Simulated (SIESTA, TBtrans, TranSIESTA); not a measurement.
# Green-function transport: point contact of two Cu(111) tips, apexes (Cu and Cu) 2.92 Å apart as built, 3 x 3 cell (relaxed at zero bias, lead layers held)

The experiment to be met: in break junctions of the monovalent metals, Cu among them, the last plateau before tunnelling lies close to 1 G0 and is taken as a one-atom contact (Quantum properties of atomic-sized conductors (review, 2002), arXiv cond-mat/0208239). A study of how the conductance of point contact of two Cu(111) tips, apexes (Cu and Cu) 2.92 Å apart as built, 3 x 3 cell (relaxed at zero bias, lead layers held) changes with the level of theory. The current runs along the third cell vector; the first and last atoms are layers of the leads.

Program: SIESTA 5.4.2, TBtrans 5.4.2 and TranSIESTA 5.4.2. Level of theory: PBE, numerical atomic orbitals (SZP), PseudoDojo norm-conserving files converted to PSML; other levels are named step by step, in the first sound run; inputs show where later runs differ. Results are calculated unless marked as measured.

In doubt: a PseudoDojo file used here is known to give poor structures and forces, which bears on pressures, cells, forces and phonons.

### Step 1. The structure

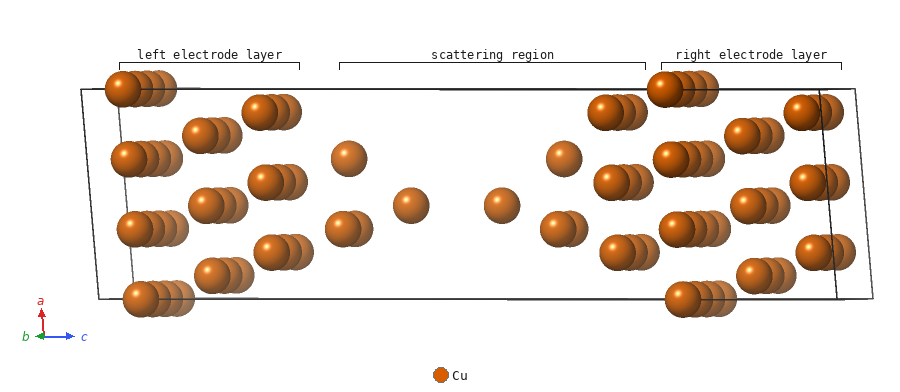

The starting structure, seen from the side, with the c axis across the page (copper orange). Some periodic images of atoms are drawn too.

The cell holds 71 atoms: 71 Cu. Cell: a = 7.722 Å, b = 7.722 Å, c = 23.725 Å, α = 90.0°, β = 90.0°, γ = 60.0°. Regions: left electrode layer, 27 atoms (27 Cu); scattering region, 17 atoms (17 Cu); right electrode layer, 27 atoms (27 Cu). The structure's axis is c.

### Step 2. Relaxation with the leads held

Contact distances set the coupling to the leads, so they are relaxed before any transport step; the lead layers are held so that they stay copies of the electrode cell.

RELAX.fdf reads:

```
SystemLabel RELAX
NumberOfAtoms 71
NumberOfSpecies 1
%block ChemicalSpeciesLabel
  1 29 Cu
%endblock ChemicalSpeciesLabel
LatticeConstant 1.0 Ang
%block LatticeVectors
  7.721606 0.000000 0.000000
  3.860803 6.687107 0.000000
  0.000000 0.000000 23.725394
%endblock LatticeVectors
AtomicCoordinatesFormat Ang
%block AtomicCoordinatesAndAtomicSpecies
  0.000000 0.000000 1.050777 1
  1.286934 2.229036 1.050777 1
  2.573869 4.458071 1.050777 1
  2.573869 0.000000 1.050777 1
  3.860803 2.229036 1.050777 1
  5.147737 4.458071 1.050777 1
  5.147737 0.000000 1.050777 1
  6.434672 2.229036 1.050777 1
  7.721606 4.458071 1.050777 1
  1.286934 0.743012 3.152332 1
  2.573869 2.972048 3.152332 1
  3.860803 5.201083 3.152332 1
  3.860803 0.743012 3.152332 1
  5.147737 2.972048 3.152332 1
  6.434672 5.201083 3.152332 1
  6.434672 0.743012 3.152332 1
  7.721606 2.972048 3.152332 1
  9.008540 5.201083 3.152332 1
  2.573869 1.486024 5.253887 1
  3.860803 3.715059 5.253887 1
  5.147737 5.944095 5.253887 1
  5.147737 1.486024 5.253887 1
  6.434672 3.715059 5.253887 1
  7.721606 5.944095 5.253887 1
  7.721606 1.486024 5.253887 1
  9.008540 3.715059 5.253887 1
  10.295475 5.944095 5.253887 1
  5.147737 4.458071 7.355442 1
  3.860803 2.229036 7.355442 1
  6.434672 2.229036 7.355442 1
  5.147737 2.972048 9.351920 1
  5.147737 2.972048 12.271920 1
  5.147737 4.458071 14.268397 1
  3.860803 2.229036 14.268397 1
  6.434672 2.229036 14.268397 1
  2.573869 1.486024 16.369952 1
  3.860803 3.715059 16.369952 1
  5.147737 5.944095 16.369952 1
  5.147737 1.486024 16.369952 1
  6.434672 3.715059 16.369952 1
  7.721606 5.944095 16.369952 1
  7.721606 1.486024 16.369952 1
  9.008540 3.715059 16.369952 1
  10.295475 5.944095 16.369952 1
  0.000000 0.000000 18.471507 1
  1.286934 2.229036 18.471507 1
  2.573869 4.458071 18.471507 1
  2.573869 0.000000 18.471507 1
  3.860803 2.229036 18.471507 1
  5.147737 4.458071 18.471507 1
  5.147737 0.000000 18.471507 1
  6.434672 2.229036 18.471507 1
  7.721606 4.458071 18.471507 1
  1.286934 0.743012 20.573062 1
  2.573869 2.972048 20.573062 1
  3.860803 5.201083 20.573062 1
  3.860803 0.743012 20.573062 1
  5.147737 2.972048 20.573062 1
  6.434672 5.201083 20.573062 1
  6.434672 0.743012 20.573062 1
  7.721606 2.972048 20.573062 1
  9.008540 5.201083 20.573062 1
  2.573869 1.486024 22.674617 1
  3.860803 3.715059 22.674617 1
  5.147737 5.944095 22.674617 1
  5.147737 1.486024 22.674617 1
  6.434672 3.715059 22.674617 1
  7.721606 5.944095 22.674617 1
  7.721606 1.486024 22.674617 1
  9.008540 3.715059 22.674617 1
  10.295475 5.944095 22.674617 1
%endblock AtomicCoordinatesAndAtomicSpecies
XC.Functional GGA
XC.Authors PBE
PAO.BasisSize SZP
PAO.EnergyShift 0.01 Ry
PAO.SplitNorm 0.15
Mesh.Cutoff 300 Ry
ElectronicTemperature 800 K
Spin non-polarized
MaxSCFIterations 100
SCF.MustConverge false
SCF.DM.Tolerance 0.0002
SCF.H.Tolerance 0.002 eV
SCF.Mixer.Method Pulay
SCF.Mixer.Weight 0.05
SCF.Mixer.History 10
WriteMullikenPop 1
%block kgrid.MonkhorstPack
  4 0 0 0.0
  0 4 0 0.0
  0 0 2 0.0
%endblock kgrid.MonkhorstPack
MD.TypeOfRun Broyden
MD.Steps 30
MD.MaxForceTol 0.05 eV/Ang
MD.MaxDispl 0.15 Ang
Geometry.Must.Converge false
WriteForces true
WriteMDXmol true
%block Geometry.Constraints
  atom [1 -- 27]
  atom [36 -- 71]
%endblock Geometry.Constraints
```

Launch:

```console
> OMP_NUM_THREADS=1 mpirun -n 8 siesta RELAX.fdf > relax.out
```

The program printed:

```text
[set-up: chosen lines alone; mixer, timer, moment and ruler lines and repeats of a warning are left out throughout]
                           *  WELCOME TO SIESTA  *
reinit: Reading from file RELAX.fdf
reinit: System Label: RELAX
Semicore shell(s) with  8 electrons included in the valence for Cu
%block PAO.Basis                 # Define Basis set
# WARNING: This information might be incomplete!
Cu                    5                    # Species label, number of l-shells
 n=3   0   1                         # n, l, Nzeta
   2.152
   1.000
 n=4   0   1                         # n, l, Nzeta
   6.292
   1.000
 n=3   1   1                         # n, l, Nzeta
   2.384
   1.000
 n=4   1   1                         # n, l, Nzeta
   6.292
   1.000
 n=3   2   1                         # n, l, Nzeta
   4.057
   1.000
%endblock PAO.Basis
siesta: System type = bulk
initatomlists: Number of atoms, orbitals, and projectors:     71   923  1278
redata: Spin configuration                          = none
redata: Mesh Cutoff                                 =   300.0000 Ry
redata: Max. number of SCF Iter                     =      100
Total number of electrons:  1349.000000
siesta: k-grid: Number of k-points = 23
  [ 1 -- 27 ]
  [ 36 -- 71 ]
                        Begin Broyden opt. move =      0
Attempting to read DM from file... Failed...
InitMesh: MESH = 72 x 72 x 250 = 1296000
InitMesh: Mesh cutoff (required, used) =   300.000   306.871 Ry
[...]
iscf     Eharris(eV)        E_KS(eV)     FreeEng(eV)     dDmax    Ef(eV) dHmax(eV)
   scf:    1  -361000.691365  -364502.515731  -364504.054080  1.196051  3.448782107.672710
   scf:    2  -302338.938712  -347071.044130  -347071.635735  1.848598  3.515718528.906722
   scf:    3  -361573.951427  -365495.872928  -365496.937127  1.847415  2.178640 51.145479
   scf:    4  -365824.778150  -365736.326884  -365737.103993  0.287040  1.181897 59.715765
   scf:    5  -366260.517101  -366069.562434  -366070.120006  0.256169 -0.286229 25.129014
   scf:    6  -366107.178921  -366111.411226  -366111.908976  0.057610 -0.680370 21.662635
   scf:    7  -366200.028684  -366170.108310  -366170.531123  0.106600 -1.430636  5.761258
   scf:    8  -366198.022038  -366187.734187  -366188.087963  0.091739 -1.942842  7.000773
   scf:    9  -366198.661132  -366196.930013  -366197.269069  0.056641 -1.923302  2.829361
   scf:   10  -366197.287635  -366197.125016  -366197.468156  0.005980 -1.893274  2.993481
   scf:   11  -366196.869534  -366197.487375  -366197.850310  0.042236 -1.716304  2.068673
   scf:   12  -366197.956198  -366197.906736  -366198.253348  0.020580 -1.818158  1.262583
[... 113 or more further cycles, with the geometry moves between them ...]
   scf:    1  -366198.152799  -366198.795564  -366199.148523  0.004351 -1.853832  1.273661
   scf:    2  -365622.514835  -366008.571073  -366008.899298  0.102149 -2.011113 43.986546
   scf:    3  -366204.561548  -366198.954845  -366199.302993  0.098159 -1.863103  0.191833
   scf:    4  -366198.957938  -366198.957010  -366199.305164  0.000126 -1.863297  0.090252
   scf:    5  -366198.950520  -366198.954144  -366199.302419  0.000392 -1.862480  0.130255
   scf:    6  -366198.959790  -366198.958798  -366199.306622  0.001155 -1.864875  0.011142
   scf:    7  -366198.958836  -366198.958825  -366199.306645  0.000069 -1.864991  0.004303
   scf:    8  -366198.958853  -366198.958840  -366199.306648  0.000026 -1.865006  0.002678
mix: Pulay -- inversion failed, > SVD [rank/size] 4 / 7
   scf:    9  -366198.958852  -366198.958846  -366199.306649  0.000010 -1.864993  0.003032
   scf:   10  -366198.958852  -366198.958849  -366199.306649  0.000008 -1.864982  0.002853
   scf:   11  -366198.958855  -366198.958852  -366199.306650  0.000007 -1.864972  0.002667
   scf:   12  -366198.958911  -366198.958882  -366199.306652  0.000078 -1.864796  0.000637
SCF Convergence by DM+H criterion
max |DM_out - DM_in|         :     0.0000775845
max |H_out - H_in|      (eV) :     0.0006372600
SCF cycle converged after 12 iterations
[...]
siesta: E_KS(eV) =          -366198.9589
[...]
Max    0.028070    constrained
[...]
outcoor: Relaxed atomic coordinates (Ang):
[...]
siesta: Final energy (eV):
siesta:  Band Struct. =  -50814.036170
siesta:       Kinetic =  167427.855424
siesta:       Hartree =  635164.556336
siesta:         Edftu =       0.000000
siesta:       Eso     =       0.000000
siesta:    Ext. field =       0.000000
siesta:         Exch. =  -42710.953480
siesta:         Corr. =   -2255.522845
siesta:     Bulk bias =       0.000000
siesta:   Exch.-corr. =  -44966.476325
siesta:  Ion-electron =-1442091.843643
siesta:       Ion-ion =  318266.949326
siesta:       Ekinion =       0.000000
siesta: D3 dispersion =       0.000000
siesta:         Total = -366198.958882
siesta:         Fermi =      -1.864796
[...]
WARNING: BASIS_ENTHALPY and BASIS_HARRIS_ENTHALPY files are deprecated. They will be removed in future releases.
[...]
Job completed
Job completed
```

The job ended after 2.9 h (8 MPI ranks of Arm Neoverse N1, shared host; peak memory 1.9 GiB).

Step by step:

| step | energy less that of the first step (eV) |
| --- | --- |
| 1 | 0.0000 |
| 3 | -0.6251 |
| 6 | 10.5734 |
| 8 | -0.7425 |
| 10 | 0.1103 |
| 13 | 1.6126 |
| 15 | -0.6122 |
| 17 | -0.4976 |
| 20 | -0.8950 |
| 22 | -0.9368 |

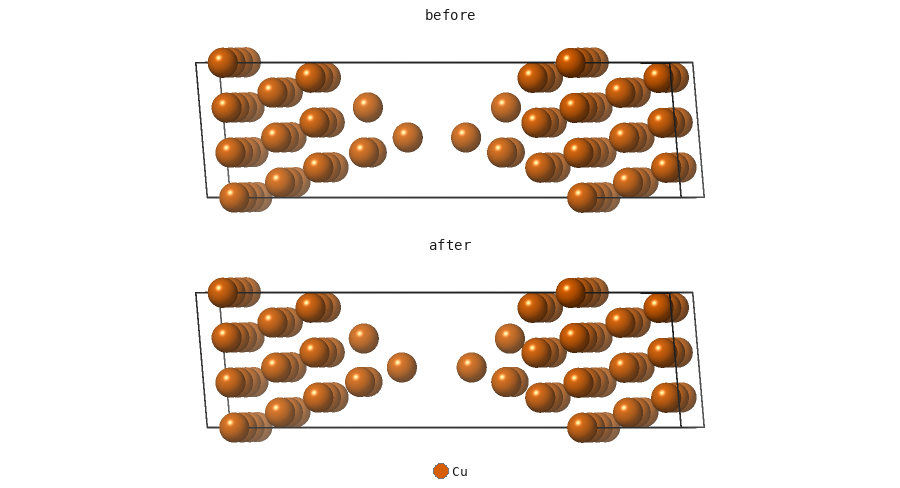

Before and after, at one scale.

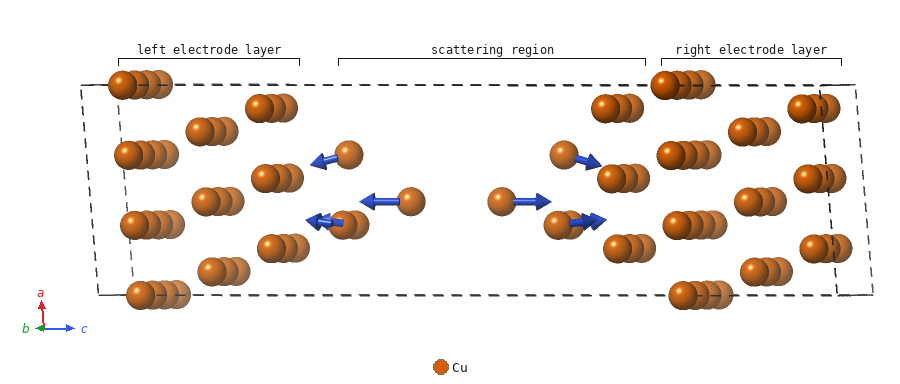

Displacements in the relaxation, exaggerated; the longest in the cell stands for 0.30 Å. Some periodic images of atoms are drawn too.

The atoms that moved most (Å):

| atom | dx | dy | dz | length |
| --- | --- | --- | --- | --- |
| Cu31 | 0.000 | 0.000 | -0.296 | 0.296 |
| Cu32 | 0.000 | 0.000 | 0.281 | 0.281 |
| Cu28 | 0.000 | -0.054 | -0.205 | 0.212 |
| Cu30 | -0.047 | 0.027 | -0.205 | 0.212 |
| Cu29 | 0.047 | 0.027 | -0.205 | 0.212 |
| Cu33 | 0.000 | -0.058 | 0.200 | 0.208 |
| Cu35 | -0.050 | 0.029 | 0.200 | 0.208 |
| Cu34 | 0.050 | 0.029 | 0.200 | 0.208 |

This step gave:

```yaml
free_energy: -366199.3067 eV
fermi_energy: -1.865 eV
orbitals: 923
largest_force_component_on_a_free_atom: 0.02807 eV/Å
geometry_steps: 23
```

The path lists 10 of the run's 23 geometries, picked evenly, with step numbers rebuilt afterwards that can be off by one. From the first geometry to the last the energy changes by -0.940 eV.

### Step 3. Bulk run of the lead

This step: PBE, numerical atomic orbitals (SZP), PseudoDojo norm-conserving files converted to PSML; periodic bulk run (SIESTA 5.4.2).

System of this step: principal layer of the lead. The cell holds 27 atoms: 27 Cu. Its edges and angles: a = 7.722 Å, b = 7.722 Å, c = 6.305 Å, α = 90.0°, β = 90.0°, γ = 60.0°. The structure's axis is c.

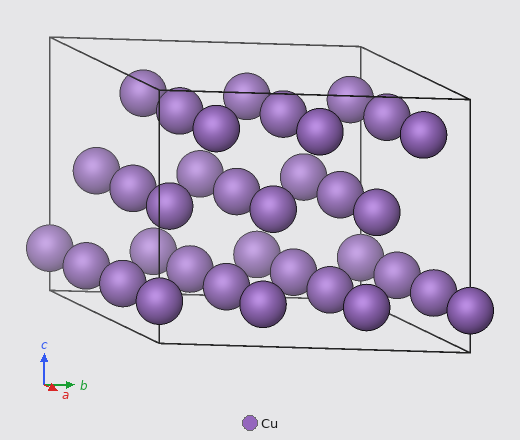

The cell of this step (copper purple). Some periodic images of atoms are drawn too.

First the electrode alone: a periodic run of one principal layer, saved for the self-energies. Its Fermi level is the reference for all that follows.

ELEC.fdf reads:

```
SystemLabel ELEC
NumberOfAtoms 27
NumberOfSpecies 1
%block ChemicalSpeciesLabel
  1 29 Cu
%endblock ChemicalSpeciesLabel
LatticeConstant 1.0 Ang
%block LatticeVectors
  7.721606 0.000000 0.000000
  3.860803 6.687107 0.000000
  0.000000 0.000000 6.304665
%endblock LatticeVectors
AtomicCoordinatesFormat Ang
%block AtomicCoordinatesAndAtomicSpecies
  0.000000 0.000000 1.050777 1
  1.286934 2.229036 1.050777 1
  2.573869 4.458071 1.050777 1
  2.573869 0.000000 1.050777 1
  3.860803 2.229036 1.050777 1
  5.147737 4.458071 1.050777 1
  5.147737 0.000000 1.050777 1
  6.434672 2.229036 1.050777 1
  7.721606 4.458071 1.050777 1
  1.286934 0.743012 3.152332 1
  2.573869 2.972048 3.152332 1
  3.860803 5.201083 3.152332 1
  3.860803 0.743012 3.152332 1
  5.147737 2.972048 3.152332 1
  6.434672 5.201083 3.152332 1
  6.434672 0.743012 3.152332 1
  7.721606 2.972048 3.152332 1
  9.008540 5.201083 3.152332 1
  2.573869 1.486024 5.253887 1
  3.860803 3.715059 5.253887 1
  5.147737 5.944095 5.253887 1
  5.147737 1.486024 5.253887 1
  6.434672 3.715059 5.253887 1
  7.721606 5.944095 5.253887 1
  7.721606 1.486024 5.253887 1
  9.008540 3.715059 5.253887 1
  10.295475 5.944095 5.253887 1
%endblock AtomicCoordinatesAndAtomicSpecies
XC.Functional GGA
XC.Authors PBE
PAO.BasisSize SZP
PAO.EnergyShift 0.01 Ry
PAO.SplitNorm 0.15
Mesh.Cutoff 300 Ry
ElectronicTemperature 300 K
Spin non-polarized
MaxSCFIterations 200
SCF.MustConverge true
SCF.DM.Tolerance 0.0001
SCF.H.Tolerance 0.001 eV
SCF.Mixer.Method Pulay
SCF.Mixer.Weight 0.05
SCF.Mixer.History 10
WriteMullikenPop 1
%block kgrid.MonkhorstPack
  4 0 0 0.0
  0 4 0 0.0
  0 0 16 0.0
%endblock kgrid.MonkhorstPack
Diag.ParallelOverK true
TS.HS.Save true
TS.DE.Save true
```

Launch:

```console
> OMP_NUM_THREADS=1 mpirun -n 8 siesta ELEC.fdf > periodic.lead.out
```

The program printed:

```text
[set-up: chosen lines alone; mixer, timer, moment and ruler lines and repeats of a warning are left out throughout]
                           *  WELCOME TO SIESTA  *
reinit: Reading from file ELEC.fdf
reinit: System Label: ELEC
Semicore shell(s) with  8 electrons included in the valence for Cu
%block PAO.Basis                 # Define Basis set
# WARNING: This information might be incomplete!
Cu                    5                    # Species label, number of l-shells
 n=3   0   1                         # n, l, Nzeta
   2.152
   1.000
 n=4   0   1                         # n, l, Nzeta
   6.292
   1.000
 n=3   1   1                         # n, l, Nzeta
   2.384
   1.000
 n=4   1   1                         # n, l, Nzeta
   6.292
   1.000
 n=3   2   1                         # n, l, Nzeta
   4.057
   1.000
%endblock PAO.Basis
siesta: System type = bulk
initatomlists: Number of atoms, orbitals, and projectors:     27   351   486
redata: Spin configuration                          = none
redata: Mesh Cutoff                                 =   300.0000 Ry
redata: Max. number of SCF Iter                     =      200
Total number of electrons:   513.000000
siesta: k-grid: Number of k-points = 140
Attempting to read DM from file... Failed...
InitMesh: MESH = 72 x 72 x 72 = 373248
InitMesh: Mesh cutoff (required, used) =   300.000   320.398 Ry
[...]
iscf     Eharris(eV)        E_KS(eV)     FreeEng(eV)     dDmax    Ef(eV) dHmax(eV)
   scf:    1  -138677.198516  -139080.164272  -139080.219045  0.904318  3.760346 20.750920
   scf:    2  -139157.797768  -139119.675837  -139119.728271  0.114599  3.101457 18.394550
   scf:    3  -139317.722467  -139266.201471  -139266.219718  0.566970 -1.146819  0.704127
   scf:    4  -139266.099659  -139266.472951  -139266.491629  0.030786 -0.906227  0.936573
   scf:    5  -139263.868782  -139265.323145  -139265.341903  0.021566 -0.901507  1.635295
   scf:    6  -139267.222703  -139266.655589  -139266.675464  0.034764 -1.150373  0.016906
   scf:    7  -139266.656319  -139266.656000  -139266.675841  0.000360 -1.150377  0.014566
   scf:    8  -139266.656045  -139266.656023  -139266.675864  0.000309 -1.165554  0.012416
mix: Pulay -- inversion failed, > SVD [rank/size] 4 / 7
   scf:    9  -139266.656013  -139266.656018  -139266.675859  0.000007 -1.165569  0.012738
   scf:   10  -139266.656037  -139266.656028  -139266.675868  0.000014 -1.165446  0.011984
   scf:   11  -139266.656045  -139266.656037  -139266.675875  0.000014 -1.165333  0.011272
   scf:   12  -139266.656048  -139266.656043  -139266.675880  0.000018 -1.164535  0.009712
   scf:   13  -139266.656163  -139266.656117  -139266.675934  0.000206 -1.163650  0.000136
   scf:   14  -139266.656118  -139266.656117  -139266.675934  0.000001 -1.163646  0.000135
SCF Convergence by DM+H criterion
max |DM_out - DM_in|         :     0.0000009243
max |H_out - H_in|      (eV) :     0.0001347857
SCF cycle converged after 14 iterations
[...]
siesta: E_KS(eV) =          -139266.6561
[...]
Max    0.000020    constrained
[...]
siesta: Final energy (eV):
siesta:  Band Struct. =  -19027.970097
siesta:       Kinetic =   63590.104693
siesta:       Hartree =   41668.559823
siesta:         Edftu =       0.000000
siesta:       Eso     =       0.000000
siesta:    Ext. field =       0.000000
siesta:         Exch. =  -16234.106318
siesta:         Corr. =    -860.920317
siesta:     Bulk bias =       0.000000
siesta:   Exch.-corr. =  -17095.026635
siesta:  Ion-electron = -148285.148986
siesta:       Ion-ion =  -79145.145013
siesta:       Ekinion =       0.000000
siesta: D3 dispersion =       0.000000
siesta:         Total = -139266.656117
siesta:         Fermi =      -1.163646
[...]
WARNING: BASIS_ENTHALPY and BASIS_HARRIS_ENTHALPY files are deprecated. They will be removed in future releases.
[...]
Mulliken Atomic Populations:
Atom #   charge [q] valence [e]  Species
     1     0.000000   19.000000  Cu
     2    -0.000000   19.000000  Cu
     3    -0.000000   19.000000  Cu
     4     0.000001   18.999999  Cu
     5    -0.000000   19.000000  Cu
     6    -0.000000   19.000000  Cu
     7     0.000001   18.999999  Cu
     8    -0.000000   19.000000  Cu
     9    -0.000000   19.000000  Cu
    10     0.000001   18.999999  Cu
    11    -0.000000   19.000000  Cu
    12    -0.000000   19.000000  Cu
    13     0.000000   19.000000  Cu
    14    -0.000000   19.000000  Cu
    15    -0.000000   19.000000  Cu
    16     0.000001   18.999999  Cu
    17    -0.000000   19.000000  Cu
    18    -0.000000   19.000000  Cu
    19    -0.000000   19.000000  Cu
    20    -0.000000   19.000000  Cu
    21     0.000000   19.000000  Cu
    22    -0.000000   19.000000  Cu
    23    -0.000000   19.000000  Cu
    24     0.000000   19.000000  Cu
    25    -0.000000   19.000000  Cu
    26    -0.000000   19.000000  Cu
    27     0.000000   19.000000  Cu
--------------------
 Total    -0.000000
[...]
Job completed
Job completed
```

Run time: 1.9 min. Hardware: 8 MPI ranks; peak memory 1.6 GiB.

This step gave:

- free energy: -139266.6759 eV
- Fermi energy: -1.164 eV
- orbitals: 351
- largest coupling past the next principal layer: 0 eV

SIESTA lists orbital radii in bohr. The longest on the lead's atoms, 6.29 bohr, is 3.33 Å, so two such orbitals overlap up to 6.66 Å; the nearest atoms of layers two apart are 8.54 Å apart. The projectors of the pseudopotentials let the Hamiltonian reach a little farther than the overlap.

The open system couples each principal layer to its neighbours alone. The stored Hamiltonian has no element past the next layer.

(Part 1 of 4 ends here.)

[Logs are printed without paths, hosts, clocks, repeated set-up lines and the standing remarks that a program may print on its own settings, such as how far it seeks lower states.]

[Hosts, paths, dates, database ids (printed as entryN), source tags and the programs' standing remarks are cut or masked in the printed files.]

[The hand estimate by Mott's formula is printed only where it lies within 25 % of the full integral.]
